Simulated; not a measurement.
# LiCl: infrared lines

LiCl in the hexagonal space group P6₃mc, with a = 3.799 Å and c = 6.038 Å. Zone-centre modes computed with LDA by linear response (a plane-wave cutoff of 420 eV and 9 × 9 × 4 k-points), at the computed lattice constants. Each line is drawn with a width of 6 cm⁻¹, chosen for the plot; the lines are those of transverse modes, and the longitudinal ones of polar modes lie higher.

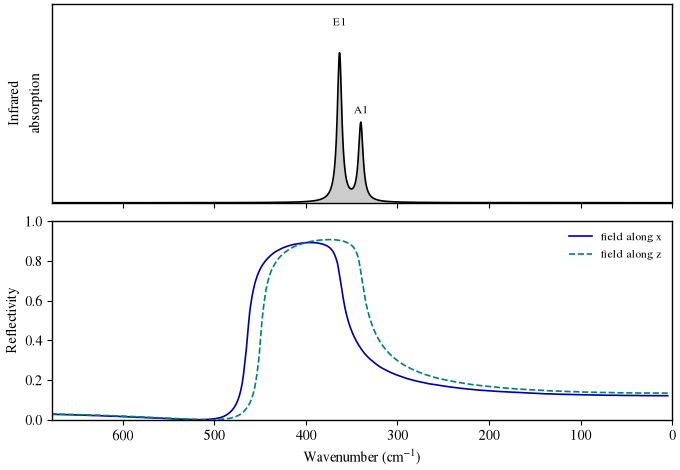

The primitive cell has four atoms, so there are 9 optical modes at the zone centre; they fall on six frequencies. The strongest infrared line is the E1 one at 363.2 cm⁻¹. With the field along x more than 80 % of the light is reflected from about 365 to 445 cm⁻¹: the reststrahlen band. The reflectivity treats each mode as an oscillator whose damping is assumed to be 2 % of its frequency.

This is not the usual form of LiCl, which has the space group Fm3̄m.

Run time: 49 s on 2 threads of Intel Xeon Platinum 8259CL at 2.50GHz (Skylake/Cascade Lake), shared host (DFPT phonons, LDA, LiCl, 4 atoms, k-mesh 9×9×4, cutoff 420 eV).
